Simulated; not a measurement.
# InH3+ (doublet): inputs that go wrong at distance In1–H3 = 1.473 Å

2 inputs are run for InH3+ (doublet) as typed; the log has to tell whether the result can be used and what must change.

The runs use an electronic-structure code, Gaussian basis; the settings change from run to run.

39 further runs of the same task are left out: 21 for a known fault of the program, 15 that didn't finish, 3 set aside as unsound or not needed.

## 1. What is computed

The geometry derives from a PBE0/def2-TZVP stationary point (not a proven minimum). One bond is set to the value named and the two fragments are kept rigid. No spin-orbit coupling is included. Elements past krypton take def2 core potentials.

4 atoms, charge 1, spin multiplicity 2.

Atoms are counted from 1 here; the program's logs count them from 0.

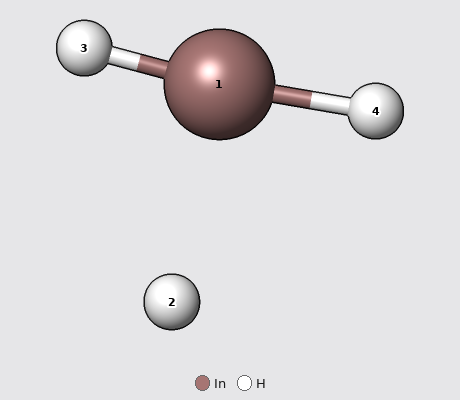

The geometry (indium brown, hydrogen white); atoms are numbered from 1 in the order of the file.

## 2. Input 1

Input file in.yaml:

```yaml
crystal:
  periodic: [false, false, false]
  atoms:
    - {symbol: In, position_ang: [0.000000, -0.010010, -0.000590]}
    - {symbol: H, position_ang: [0.000000, 1.234583, -0.037099]}
    - {symbol: H, position_ang: [0.000000, -0.068643, -0.777893]}
    - {symbol: H, position_ang: [0.000000, -0.025646, 0.882180]}
basis:
  gaussian: {orbitals: def2-SVP}
total_charge: 1
magnetization: {spin_polarized: true, initial_magnetization: 1}
correlation: {method: ccsdt, electrons: outside_noble_gas, diis_vectors: 4}
```

On the command line:

```sh
$ dft run in.yaml --threads 1 --pin off --events-out ev --progress --plain --max-ram 2393MiB
```

Standard output:

```text
Functional definition: HF
  name "HF"
  cite "Fock, Z. Phys. 61, 126 (1930) doi:10.1007/BF01340294"
  parent pbe
  exchange = exact_x
  correlation = 0
851 factors; integrals over basis functions are off by at most 2.3e-7 eV
mean field evaluation 1: about -5131.0891 eV, gradient 9.8e0 eV
mean field evaluation 2: about -5131.1696 eV, gradient 9.8e0 eV
mean field evaluation 4: about -5131.7455 eV, gradient 1.1e0 eV
mean field evaluation 8: about -5131.7554 eV, gradient 1.8e-3 eV
mean field evaluation 16: about -5131.7552 eV, gradient 8.5e-2 eV
mean field evaluation 32: about -5129.6679 eV, gradient 6.3e-4 eV
mean field -5131.75535639 eV, -188.5885309186 hartree, gradient 9.8e-6 eV, S^2 0.769140; 1 other end points of the search recorded, 0 dependent functions left out
determinant -5131.75535639 eV, -188.5885309186 hartree, with singles and doubles -5133.66266520 eV, -188.6586232245 hartree
determinant -5129.66785359 eV, -188.5118166058 hartree, with singles and doubles -5131.53497776 eV, -188.5804321534 hartree
9 core orbitals not correlated: weight in the atoms' cores, before any rotation towards them, 0.959 or more for the frozen orbitals, at most 0.036 for the correlated occupied ones
reference -5131.75535639 eV, -188.5885309186 hartree; 3, 2 occupied and 29, 30 virtual orbitals, 851 factors
second order -1.45349673 eV of doubles, -0.00000000 eV of singles
cycle   1  -1.76221836 eV  change   -3.1e-1 eV  update   4.4e-2
cycle   2  -1.91666709 eV  change   -1.5e-1 eV  update   1.9e-2
cycle   3  -1.92299173 eV  change   -6.3e-3 eV  update   4.5e-3
cycle   4  -1.92374394 eV  change   -7.5e-4 eV  update   1.2e-3
cycle   5  -1.92337903 eV  change    3.6e-4 eV  update   4.5e-4
cycle   6  -1.92349565 eV  change   -1.2e-4 eV  update   1.3e-4
cycle   7  -1.92354060 eV  change   -4.5e-5 eV  update   5.9e-5
cycle   8  -1.92353107 eV  change    9.5e-6 eV  update   3.4e-5
cycle   9  -1.92350205 eV  change    2.9e-5 eV  update   2.3e-5
cycle  10  -1.92349596 eV  change    6.1e-6 eV  update   1.0e-5
cycle  11  -1.92349894 eV  change   -3.0e-6 eV  update   3.2e-6
cycle  12  -1.92350139 eV  change   -2.4e-6 eV  update   1.3e-6
cycle  13  -1.92350140 eV  change   -6.4e-9 eV  update   5.1e-7
Total energy: -5133.67885779 eV, -188.6592182911 hartree
```

It took 1.8 s on 1 thread of Intel Xeon 6975P-C, shared host.

**Diagnosis.** The run converged, which proves nothing about the input. The coordinates are scaled by the bohr-ångström factor. The shortest distance is 0.78 Å, against 1.47 Å in the geometry of step 1. Its energy belongs to another geometry. Fix: restore the coordinates in ångström.

## 3. Input 2

Input file in.yaml:

```yaml
crystal:
  periodic: [false, false, false]
  atoms:
    - {symbol: In, position_ang: [0.050000, 2.382923, 0.229897]}
    - {symbol: H, position_ang: [0.000000, 2.332923, -0.070103]}
    - {symbol: H, position_ang: [0.000000, -0.129710, -1.469942]}
    - {symbol: H, position_ang: [0.000000, -0.048462, 1.667007]}
basis:
  gaussian: {orbitals: def2-SVP}
total_charge: 1
magnetization: {spin_polarized: false, initial_magnetization: 1}
correlation: {method: bccd, electrons: outside_noble_gas}
scf: {lower_state_search: off}
output: {forces: true}
```

Launched as before.

Standard output:

```text
Functional definition: HF
  name "HF"
  cite "Fock, Z. Phys. 61, 126 (1930) doi:10.1007/BF01340294"
  parent pbe
  exchange = exact_x
  correlation = 0
these checks for a lower state are left out or cut short: starts, cluster_reference, orbital_swaps, neighbouring_geometries, increment
493 factors; integrals over basis functions are off by at most 3.5e-4 eV
mean field evaluation 1: about -4758.5830 eV, gradient 1.6e1 eV
mean field evaluation 2: about -4758.6083 eV, gradient 1.6e1 eV
mean field evaluation 4: about -4760.9499 eV, gradient 3.0e0 eV
mean field evaluation 8: about -4761.0923 eV, gradient 3.3e-1 eV
mean field evaluation 16: about -4761.0991 eV, gradient 1.8e-6 eV
mean field -4761.09908834 eV, -174.9671643076 hartree, gradient 1.8e-6 eV, S^2 0.750000; 0 other end points of the search recorded, 0 dependent functions left out
9 core orbitals not correlated: weight in the atoms' cores, before any rotation towards them, 0.977 or more for the frozen orbitals, at most 0.005 for the correlated occupied ones
reference -4761.09908834 eV, -174.9671643076 hartree; 3, 2 occupied and 29, 30 virtual orbitals, 493 factors
second order -1.55793508 eV of doubles, -0.00188505 eV of singles
cycle   1  -2.03635750 eV  change   -4.8e-1 eV  update   1.0e-1
cycle   2  -2.47738592 eV  change   -4.4e-1 eV  update   6.0e-2
cycle   3  -2.47221642 eV  change    5.2e-3 eV  update   1.7e-2
cycle   4  -2.48631350 eV  change   -1.4e-2 eV  update   1.3e-2
cycle   5  -2.49629201 eV  change   -1.0e-2 eV  update   1.0e-2
cycle   6  -2.49955322 eV  change   -3.3e-3 eV  update   8.2e-3
cycle   7  -2.49720480 eV  change    2.3e-3 eV  update   5.2e-3
cycle   8  -2.50445326 eV  change   -7.2e-3 eV  update   3.0e-3
cycle   9  -2.49756712 eV  change    6.9e-3 eV  update   2.3e-3
cycle  10  -2.50085585 eV  change   -3.3e-3 eV  update   2.1e-3
cycle  11  -2.50136237 eV  change   -5.1e-4 eV  update   1.6e-3
cycle  12  -2.50100120 eV  change    3.6e-4 eV  update   1.1e-3
cycle  13  -2.50122622 eV  change   -2.3e-4 eV  update   8.3e-4
cycle  14  -2.50154409 eV  change   -3.2e-4 eV  update   7.1e-4
cycle  15  -2.50075551 eV  change    7.9e-4 eV  update   5.7e-4
cycle  16  -2.50102238 eV  change   -2.7e-4 eV  update   3.9e-4
cycle  17  -2.50089613 eV  change    1.3e-4 eV  update   2.8e-4
cycle  18  -2.50084467 eV  change    5.1e-5 eV  update   1.7e-4
cycle  19  -2.50082180 eV  change    2.3e-5 eV  update   7.7e-5
cycle  20  -2.50073059 eV  change    9.1e-5 eV  update   5.1e-5
cycle  21  -2.50073027 eV  change    3.1e-7 eV  update   3.7e-5
cycle  22  -2.50074008 eV  change   -9.8e-6 eV  update   2.8e-5
cycle  23  -2.50074616 eV  change   -6.1e-6 eV  update   2.2e-5
cycle  24  -2.50074186 eV  change    4.3e-6 eV  update   1.9e-5
cycle  25  -2.50073372 eV  change    8.1e-6 eV  update   1.4e-5
cycle  26  -2.50073079 eV  change    2.9e-6 eV  update   7.9e-6
cycle  27  -2.50072915 eV  change    1.6e-6 eV  update   5.6e-6
cycle  28  -2.50072665 eV  change    2.5e-6 eV  update   4.1e-6
cycle  29  -2.50072526 eV  change    1.4e-6 eV  update   2.3e-6
cycle  30  -2.50072660 eV  change   -1.3e-6 eV  update   1.4e-6
the calculation of the forces begins
Total energy: -4763.59981494 eV, -175.0590643151 hartree
Atom 0 at     0.050000     2.382923     0.229897 Å, force   477.207474   474.180388  2865.369310 eV/Å
Atom 1 at     0.000000     2.332923    -0.070103 Å, force  -477.270987  -475.590766 -2864.805202 eV/Å
Atom 2 at     0.000000    -0.129710    -1.469942 Å, force     0.001308     0.030119     0.027196 eV/Å
Atom 3 at     0.000000    -0.048462     1.667007 Å, force     0.062205     1.380259    -0.591304 eV/Å
Dipole moment:     0.026222     0.282591    -0.063512 e Å
Checks for a lower state left out: starts, cluster_reference, orbital_swaps, neighbouring_geometries, increment
```

It took 2 s on 1 thread of Intel Xeon 6975P-C, shared host.

Diagnosis: The run converged, which proves nothing about the input. One atom lies on top of another. The shortest distance is 0.31 Å, against 1.47 Å in the geometry of step 1. Its energy belongs to another geometry. Cure: restore its position.

## 4. Summary

```tsv
input	level	ended	cause	time
1	CCSDT on UHF/def2-SVP	converged	the coordinates are scaled by the bohr-ångström factor	1.8 s
2	BCCD on ROHF/def2-SVP	converged	one atom lies on top of another	2 s
```

2 converged. The input that converges on a wrong geometry or spin is the dangerous one: no error points at it, so geometry and ⟨S²⟩ have to be checked.
